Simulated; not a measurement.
# Formation energy and levels of the substitutional impurity Pd_Be in Be2C (Fm-3m)

Aim: at which Fermi levels does Pd_Be in Be2C (Fm-3m) change its charge? The model is a cell of 81 host atoms with 1 Be taken out and 1 Pd put in.

Calculated with an electronic-structure code; place-levels on PBE runs: charge-transition levels and formation energies with image-charge correction and potential alignment at the atomic sites.

## 1. Set-up

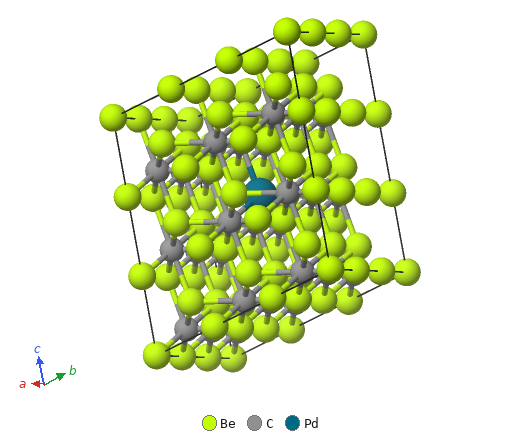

The cell as given, slightly off an axis (beryllium green, carbon grey, palladium blue). Bonds to atoms that aren't drawn are left out. Some periodic images of atoms are drawn too.

The cell holds 81 atoms: 53 Be, 27 C and 1 Pd. Cell: a = 9.182 Å, b = 9.182 Å, c = 9.182 Å, α = 60.0°, β = 60.0°, γ = 60.0°. It derives from Be2C (space group Fm-3m). Nearest the centre at fractional (0.417, 0.417, 0.417): Pd41 at 0.00 Å, C45 at 1.87 Å, C51 at 1.87 Å, C69 at 1.87 Å, C42 at 1.87 Å, Be4 at 2.16 Å, Be13 at 2.16 Å, Be10 at 2.16 Å.

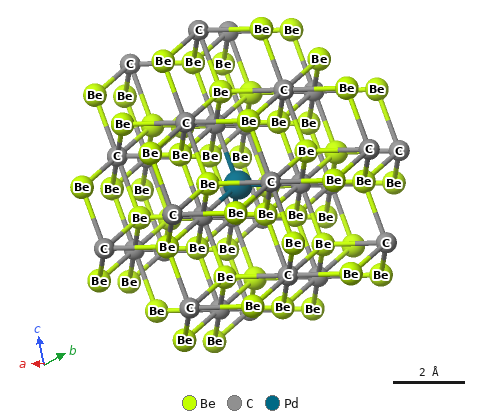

The atoms within 5 Å of the centre.

Known beforehand: the electronic dielectric constant, 6.98, and the static one, 14.93, computed on the host (DFPT, PBE).

The cell's shortest repeat is 9.2 Å.

## 2. What was run first

Levels follow from differences of total energies between charge states, each relaxed by itself.

Each atom starts 0.05 Å or so off its site in a random direction: a symmetric start keeps its symmetry, and would miss off-centre moves and Jahn–Teller distortions. Forces are taken at the zone centre alone. The cell holds 1 electron more than the neutral one, with a uniform background that keeps it neutral on the whole. The electron count is odd, so at least one spin is unpaired; this run locks the moment at 1 μB.

One of the inputs; charge, spin and start change from state to state.

Contents of qm1_M1.relax/input.yaml:

```yaml
crystal:
  lattice:
    - [0.0, 6.49259117, 6.49259117]
    - [6.49259117, 0.0, 6.49259117]
    - [6.49259117, 6.49259117, 0.0]
  atoms:
    - { symbol: Be, position: [0.25, 0.25, 0.25] }
    - { symbol: Be, position: [0.08333333, 0.08333333, 0.08333333] }
[... 1 atom line left out ...]
    - { symbol: Be, position: [0.25, 0.25, 0.58333333] }
[... 5 atom lines left out ...]
    - { symbol: Be, position: [0.25, 0.58333333, 0.25] }
[... 2 atom lines left out ...]
    - { symbol: Be, position: [0.25, 0.58333333, 0.58333333] }
[... 3 atom lines left out ...]
    - { symbol: Be, position: [0.08333333, 0.41666667, 0.75] }
[... 5 atom lines left out ...]
    - { symbol: Be, position: [0.08333333, 0.75, 0.41666667] }
[... 4 atom lines left out ...]
    - { symbol: Be, position: [0.58333333, 0.25, 0.25] }
[... 2 atom lines left out ...]
    - { symbol: Be, position: [0.58333333, 0.25, 0.58333333] }
[... 3 atom lines left out ...]
    - { symbol: Be, position: [0.41666667, 0.08333333, 0.75] }
[... 1 atom line left out ...]
    - { symbol: Be, position: [0.58333333, 0.58333333, 0.25] }
[... 3 atom lines left out ...]
    - { symbol: Pd, position: [0.41666667, 0.41666667, 0.41666667] }
    - { symbol: C, position: [0.33333333, 0.33333333, 0.33333333] }
[... 1 atom line left out ...]
    - { symbol: Be, position: [0.41666667, 0.41666667, 0.75] }
    - { symbol: C, position: [0.33333333, 0.33333333, 0.66666667] }
[... 1 atom line left out ...]
    - { symbol: Be, position: [0.41666667, 0.75, 0.08333333] }
[... 2 atom lines left out ...]
    - { symbol: Be, position: [0.41666667, 0.75, 0.41666667] }
    - { symbol: C, position: [0.33333333, 0.66666667, 0.33333333] }
[... 7 atom lines left out ...]
    - { symbol: Be, position: [0.75, 0.08333333, 0.41666667] }
[... 5 atom lines left out ...]
    - { symbol: Be, position: [0.75, 0.41666667, 0.08333333] }
[... 2 atom lines left out ...]
    - { symbol: Be, position: [0.75, 0.41666667, 0.41666667] }
    - { symbol: C, position: [0.66666667, 0.33333333, 0.33333333] }
[... 11 atom lines left out ...]
    - { symbol: C, position: [0.66666667, 0.66666667, 0.66666667] }
  host:
    repeats: [3, 3, 3]
    atoms:
      - { symbol: Be, position: [0.75, 0.75, 0.75] }
      - { symbol: Be, position: [0.25, 0.25, 0.25] }
      - { symbol: C, position: [0.0, 0.0, 0.0] }
total_charge: -1
basis:
  ecutwfc: 420
  xc_grid: 2
hamiltonian:
  xc: pbe
kpoints:
  mp_grid: { grid: [1, 1, 1] }
magnetization:
  spin_polarized: true
  initial_magnetization: 1
  spin_locking: { lock_magnetization: hard }
scf:
  occupations: { method: fixed }
  max_iter: 60
output:
  forces: true
  charged_corrections:
    epsilon: 6.98
    static_epsilon: 14.93
    defect_position: [0.416667, 0.416667, 0.416667]
relax:
  f_tol: 0.01
  max_steps: 80
  random_displacement: { amplitude: 0.05, seed: 8942 }
checkpoint:
  write: "../qm1_M1.relax.run"
  compress: false
  write_wavefunctions: true
  write_every: 100000
```

The run is started by

```console
$ dft run input.yaml --threads 2 --pin off --max-ram 3768MiB --backend cpu --events-out ev --progress --plain --runs-dir out
```

Defect states can disperse in a cell of this size, so the energy is taken again at a 2×2×2 shifted mesh, on the relaxed structure.

The run of this state that the levels use, under PBE:

Contents of qm1_M1.point/input.yaml:

```yaml
crystal:
  checkpoint: "../qm1_M1.relax.run"
  host: checkpoint
total_charge: -1
basis:
  ecutwfc: 420
  xc_grid: 2
hamiltonian:
  xc: pbe
kpoints:
  mp_grid: { grid: [2, 2, 2], shift: [0.5, 0.5, 0.5] }
magnetization:
  spin_polarized: true
  initial_magnetization: 1
  spin_locking: { lock_magnetization: hard }
scf:
  occupations: { method: fermi_dirac, width: 0.01 }
  max_iter: 60
output:
  forces: true
  eigenvalues: true
  charged_corrections:
    epsilon: 6.98
    static_epsilon: 14.93
    defect_position: [0.416667, 0.416667, 0.416667]
  eigenstates: { localisation: true }
  populations: true
  efg: {}
  band_densities: [{ bands: [v1, v1] }, { bands: [c1, c1] }]
  write_density: true
  write_potential: true
  volumetric_format: npy
checkpoint:
  read: "../qm1_M1.relax.run"
  write: "../qm1_M1.point.run"
  compress: false
  write_wavefunctions: false
  write_every: 100000
```

Relaxations under PBE at the zone centre alone; times on 2 threads of Arm Neoverse N1, shared host:

```
charge  moment (μB)  occupations        outcome  steps  largest displacement against the far atoms (Å)     time
    −1            1        fixed      converged     10                                            0.25  3.5 min
     0            0        fixed  not converged      -                                               -     28 s
     0            0  fermi-dirac      converged     14                                            0.25  2.1 min
    +1            1        fixed      converged     15                                            0.23  7.2 min
```

Single points under PBE at a 2×2×2 shifted mesh; times on 2 threads of Arm Neoverse N1, shared host:

```
charge  moment (μB)  occupations    outcome     time
    −1            1  fermi-dirac  converged  4.9 min
     0            0  fermi-dirac  converged  2.1 min
    +1            1  fermi-dirac  converged    5 min
```

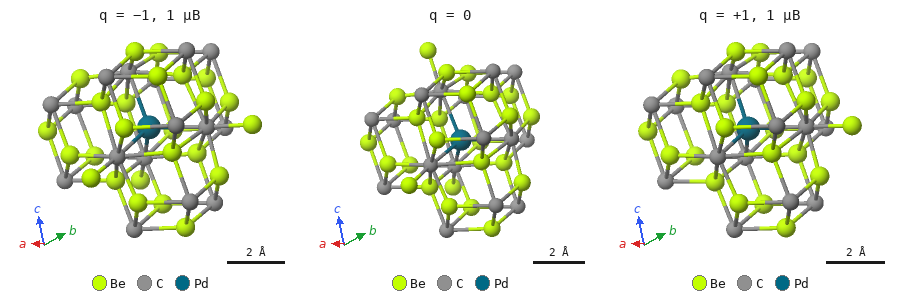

The structures near the centre after relaxation with PBE, by charge.

Distances (Å) from Pd41 to the nearest atoms after relaxation with PBE:

```
charge  moment (μB)      1.      2.      3.      4.       5.       6.
    −1            1  C 2.10  C 2.11  C 2.12  C 2.12  Be 2.21  Be 2.21
     0            0  C 2.08  C 2.11  C 2.11  C 2.11  Be 2.22  Be 2.22
    +1            1  C 2.08  C 2.09  C 2.09  C 2.11  Be 2.22  Be 2.23
```

## 3. Placing the levels, PBE

A charged cell interacts with its images and the background, and its potential has another zero than the host's. place-levels removes the first by a point-charge model, screened by the static dielectric constant since the ions have relaxed around the charge, and the second by comparing potentials at atoms far from the defect.

The host is a run of the defect-free crystal in the same cutoffs, grids and k-points, so that basis and sampling errors cancel in part in the differences. Chemical potentials are energies per atom of Be (hcp) and Pd (fcc), run with the same functional and cutoff.

Contents of levels.point.yaml:

```yaml
host:
  run: host.point.run
states: [qm1_M1.point.run, q0.point.run, qp1_M1.point.run]
geometry_from:
  qm1_M1.point.run: qm1_M1.relax.run
  q0.point.run: q0.relax_smeared.run
  qp1_M1.point.run: qp1_M1.relax.run
chemical_potentials:
  Be:
    energy: -92.76602
    dataset: <sha256 of the dataset>
  Pd:
    energy: -6972.84336
    dataset: "<sha256 of the dataset>"
```

The run is started by

```console
$ dft place-levels levels.point.yaml -- --threads 2 --pin off --max-ram 3768MiB
```

Numbers of over 12 decimals in the logs are rounded to 6 here.

Log:

```text
[... repeated set-up lines and file paths are left out, and long positions are rounded to six places ...]
(+1/0) 0.005 eV beneath the valence edge (-0.187 eV without the band-filling correction), in the valence band
(0/-1) 0.213 eV above the valence edge, 0.958 eV under the conduction edge
formation energy of charge +1: +5.844 eV with the Fermi level at the valence edge
formation energy of charge 0: +5.839 eV with the Fermi level at the valence edge
formation energy of charge -1: +6.052 eV with the Fermi level at the valence edge
  edges by pbe of host.levels_from (<dir>), its mesh sampled to repeats of 18.36 Å (the valence edge +0.220 eV and the conduction edge -0.504 eV from those of the host's own run), gap 1.171 eV; the host is sampled to repeats of 18.36 Å
  the defect's cells are sampled to repeats of 18.36 Å, like sampling
  charge +1: -18687.2996 eV with its correction of +0.538 eV, at epsilon 14.93, aligned at sites: +0.3682 eV, mean over 32 atomic sites at or beyond 4.59 Å from the defect at [0.4167, 0.4167, 0.4167], with +0.000000 for the charge's moments and without [...]
  charge 0: +0.000 eV for its dipole among its images, +0.000 omitted
  charge -1: -18668.0895 eV with its correction of -0.280 eV, at epsilon 14.93, aligned at sites: +0.4506 eV, mean over 32 atomic sites at or beyond 4.59 Å from the defect at [0.4167, 0.4167, 0.4167], with +0.000000 for the charge's moments and without [...]
  of states[2] (qp1_M1.point.run): how wide its charge is, is not read beside other atoms or cores, and a band state would take no correction. [...]
  of states[1] (q0.point.run): its sublattices stand up to 0.0105 Å off the host's, which by the two runs' forces adds about +0.03 eV to its energy against the host's, and moves the band edges: relax the crystal first, and build the cells on it; [...]
  of states[0] (qm1_M1.point.run): how wide its charge is, is not read beside other atoms or cores, and a band state would take no correction. [...]
Finding the band edges on the unit cell
Warning: crystal.symmetry: narrowed to the stabiliser of the k-point mesh — unitary ops 48 → 12; [...]
scf.lower_state_search is light: the run mostly follows only what its SCF or, in some runs, a test of equal spin channels shows. [...]
Engine: dft, aarch64-unknown-linux-gnu
Pseudopotentials: kind: paw
Pseudopotential: Be, paw, valence charge 2, recommended cutoff 420 eV (normal), Be.paw, content sha256 <sha256 of the dataset>
Pseudopotential: C, paw, valence charge 4, recommended cutoff 420 eV (normal), C.paw, content sha256 <sha256 of the dataset>
Functional definition: PBE
  name "PBE"
  cite "Perdew, Burke & Ernzerhof, Phys. Rev. Lett. 77, 3865 (1996) doi:10.1103/PhysRevLett.77.3865"
  parent pbe
  parameter kappa = 0.804
  parameter beta = 0.066725
  exchange = pbe_x(kappa = kappa, mu = beta*pi^2/3)
  correlation = pbe_c(beta = beta)
Crystal: 3 atoms, lattice volume = 20.273 Å³
Basis set: ecut = 420 eV, 411 PW (Γ), exchange–correlation on 48×48×48 points (8 copies of the dense FFT grid, shifted against one another)
Bands: 8, of which v1, the nominal top of the filled ones, is band 4 counted from 1 (3 counted from 0)
Symmetry: 12 space group operations
k-points: 28 of 216
Non-local potential: Be, projectors of the file, l = 0: 2, l = 1: 2, l = 2: 1
Non-local potential: C, projectors of the file, l = 0: 2, l = 1: 2, l = 2: 1
PAW form: soft (Blöchl's): semilocal exchange-correlation on the pseudo side does not see the compensation charge
PAW one-centre angular grid: Be, 110 points (default); XC on 64 Gauss nodes
PAW one-centre angular grid: C, 110 points (default); XC on 64 Gauss nodes
Initial density: superposition of atomic densities (neutral atoms: chi_scale 0, normalization atom), corrected by the library's trained network
Initial wavefunctions: pseudopotential atomic-orbital guess
Functional: x = pbe(κ = 0.804, μ = 0.219515), c = pbe(β = 0.066725)
SCF iter   1: F=—  HF=-437.172266 eV  |F-HF|=—  |Δ(HF+E_count)|=         —  Δρ=6.93e-4  dr2=2.40e-5  ethr=1.77e-3  ⟨swp⟩=6.0  Hψ=1685  notcnv=0
all-band conjugate gradients solve this SCF's bands
preconditioner: auto → none  [insulator: Δε(μ)=1.893 eV  Ē_g=13.909 eV  σ=0.010 eV  W_gap=1.00  n_scr=0 (ndim 8)  ℏωp=23.3 eV  f_vac=0.000  D(μ)=0.00/eV (n_scr^D=0)  ε∞_Penn≈3.8]
SCF iter   2: F=—  HF=-437.172468 eV  |F-HF|=—  |Δ(HF+E_count)|=   2.03e-4  Δρ=3.51e-4  dr2=6.09e-6  ethr=3.00e-7  ⟨swp⟩=2.1  Hψ=643  notcnv=0
SCF iter   3: F=—  HF=-437.172447 eV  |F-HF|=—  |Δ(HF+E_count)|=   2.13e-5  Δρ=1.16e-4  dr2=2.96e-6  ethr=7.61e-8  ⟨swp⟩=2.0  Hψ=336  notcnv=0
SCF iter   4: F=—  HF=-437.172446 eV  |F-HF|=—  |Δ(HF+E_count)|=   8.79e-7  Δρ=3.04e-5  dr2=1.89e-7  ethr=3.70e-8  ⟨swp⟩=2.1  Hψ=314  notcnv=0
iter 5 did not close the SCF: its close was put off for the readings that it lacked (scf_convergence_deferred on its scf_iter line)
SCF iter   5: F=-437.172446 eV  HF=-437.172446 eV  |F-HF|=2.45e-9  |Δ(HF+E_count)|=   4.03e-8  Δρ=4.75e-6  dr2=4.30e-9  ethr=2.36e-9  ⟨swp⟩=2.2  Hψ=320  notcnv=0
SCF iter   6: F=-437.172446 eV  HF=-437.172446 eV  |F-HF|=1.02e-10  |Δ(HF+E_count)|=  5.50e-10  Δρ=9.50e-7  dr2=1.71e-10  ethr=5.37e-11  ⟨swp⟩=1.0  Hψ=658  notcnv=0
SCF 1 converged in 6 iterations: F = -437.172446 eV  dr2 = 1.71e-10
  greatest PAW one-centre occupation: 0.622 electrons in one spin orbital (limit 2), on the C atom at site 2 (counted from 0), in its partial waves of l = 0
NSCF: frozen V_eff on 32 k-points
NSCF: frozen V_eff on 32 k-points
[...]
SCF converged after 6 iterations
Free energy (F): -437.172446 eV
Harris-Foulkes:  -437.172446 eV  (|F-HF|=1.02e-10)
Internal energy: -437.172446 eV  (E = F + TS)
E sigma→0 (E₀):  -437.172446 eV
Fermi energy:    10.317386 eV
--- Per-component energies (eV) ---
  E_band       = 25.248913
  E_kinetic    = 135.310953
  E_local      = -87.331747  (includes V_loc(G=0)·N_el)
  E_nonlocal   = 35.300948
  E_hartree    = 27.453488
  E_xc         = -89.306891
  E_vxc        = -103.451708  (∫ρ·V_xc dr)
  E_paw        = -218.377726  (= ΣΔE_a)
  E_vpaw       = -9.486625  (= ΣTr[D̂ρ^β])
  E_aug_tail   = 0.000007  (compensation charges beyond the density's cutoff)
  E_ewald      = -240.221477
  E_smearing   = -0.000000  (= −TS)
  E_closure    = 0.000000  (closes the sum)
  Σ components = -437.172446   (vs F -437.172446, Δ=0.00e0)
  [band-id]    e_kinetic+e_local+e_nonlocal+2·e_hartree+e_vxc+e_vpaw+e_augmentation_tail = 25.248803   (vs E_band 25.248913, Δ=-1.10e-4)
--- Band table (eV; the first three rows and the last of 28) ---
  k-point 0: bands = ["-5.3329", "8.6147", "9.3720", "9.3720", "14.0503", "14.0503", "14.3658", "16.6096"]
  k-point 1: bands = ["-4.7504", "6.0533", "7.6971", "9.0942", "14.7217", "15.3569", "15.9221", "17.3562"]
  [... further k-points left out ...]
  band table: 8 of 8 bands, residual norms ≤ 1.0e-3 eV; checked for missing levels (by up to 4 random probe vectors, on a GPU possibly others besides, in at most 1 round, or by a solve in the whole basis): settled at every k-point
Analysis tables were printed to stdout; those that stand in <dir> are files there too
```

It took 2.9 s on 2 threads of Arm Neoverse N1, shared host.

In the SCF lines HF is the Harris–Foulkes energy and dr2 the Hartree energy of the density residual, in eV; the loop may stop once dr2 is under the threshold and the program's other checks hold. Hψ counts applications of the Hamiltonian.

Under PBE the gap is 1.17 eV, (+1/0) 0.00 (with band filling), (0/−1) 0.21 eV.

Levels between the charges placed, in eV above the valence top:

```
     gap (eV)  (+1/0)  (0/−1)
PBE      1.17    0.00    0.21
```

Corrections by state:

```
charge  moment (μB)  image terms and alignment (eV)  band filling (eV)  ε used  over the lowest of its charge, as the program ranks them, band filling apart (eV)
    +1          1.0                           0.538             -0.182   14.93                                                                              0.000
     0          0.0                           0.000                  -       -                                                                              0.000
    −1          1.0                          -0.280                  -   14.93                                                                              0.000
```

From the program's caveats on the states, each cut to its opening words:

- charge +1 (1 μB), −1 (1 μB): how wide its charge is, is not read beside other atoms or cores, and a band state would take no correction
- charge +1 (1 μB): a band-filling correction moves a carrier to the host's band edge, which changes its energy by -0.182 eV
- charge +1 (1 μB): the host's ions (past the first shell or, of a walk that freed a part, those that it held) aren't shown at rest: they stand up to 0.095 Å off their sites, 1.00 [...]
- charge +1 (1 μB): its sublattices stand up to 0.0085 Å off the host's, which by the two runs' forces adds about +0.03 eV to its energy against the host's, and moves the band [...]
- charge +1 (1 μB): its displacements don't fall off away from the defect: farther atoms stand 0.014 Å off the host's places
- charge +1 (1 μB): its moments are held at its close (magnetization.spin_locking), by a field of 0.002 eV a Bohr magneton, and its energy and levels are of the state that this [...]
- charge 0: its sublattices stand up to 0.0105 Å off the host's, which by the two runs' forces adds about +0.03 eV to its energy against the host's, and moves the band [...]
- charge 0: its displacements don't fall off away from the defect: farther atoms stand 0.013 Å off the host's places
- charge −1 (1 μB): the host's ions (past the first shell or, of a walk that freed a part, those that it held) aren't shown at rest: they stand up to 0.078 Å off their sites, 0.64 [...]
- charge −1 (1 μB): its moments are held at its close (magnetization.spin_locking), by a field of 0.070 eV a Bohr magneton, and its energy and levels are of the state that this [...]

Chemical potentials of the elements' reference phases, run alike. Formation energies (elemental references), with the Fermi level at the valence top and at the conduction bottom (gap 1.17 eV):

```
charge  at valence top (eV)  at conduction bottom (eV)  correction included (eV)
    +1                 5.84                       7.01                      0.36
     0                 5.84                       5.84                      0.00
    −1                 6.05                       4.88                     -0.28
```

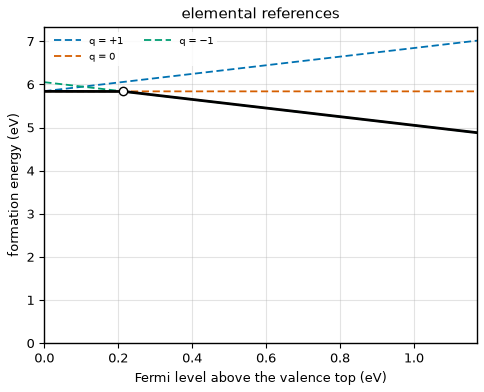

Formation energy against Fermi level; the thick line follows the lowest charge state and circles mark the transition levels.

The charge transition levels (eV, zero at the valence-band top of the host):

```
       conduction bottom  valence top
Pd_Be               1.17         0.00
```

```
        level  energy (eV)
Pd_Be  (+1/0)         0.00
Pd_Be  (0/−1)         0.21
```

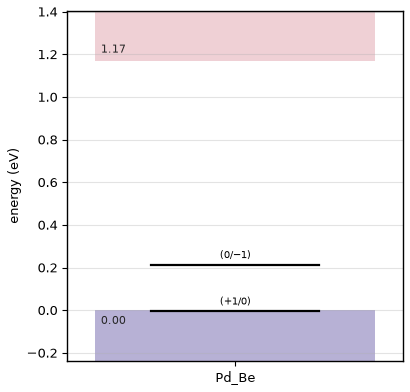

Charge transition levels. Shaded: valence and conduction bands.

[end of part 1 of 2]

[Logs are printed without paths, hosts, clocks, repeated set-up lines and the standing remarks that a program may print on its own settings, such as how far it seeks lower states.]

[Hosts, paths, dates, database ids (printed as entryN), source tags and the programs' standing remarks are cut or masked in the printed files.]

[Where a table of states has a column of steps, it counts the stored structures, which are thinned; the runs took as many ionic steps or more.]

[A defect's name tells the site on which it was built; relaxed atoms can leave that site.]

[For some hosts the program warned that the k-mesh of the response run may be too coarse for force constants and the static dielectric constant; such warnings are not shown here.]
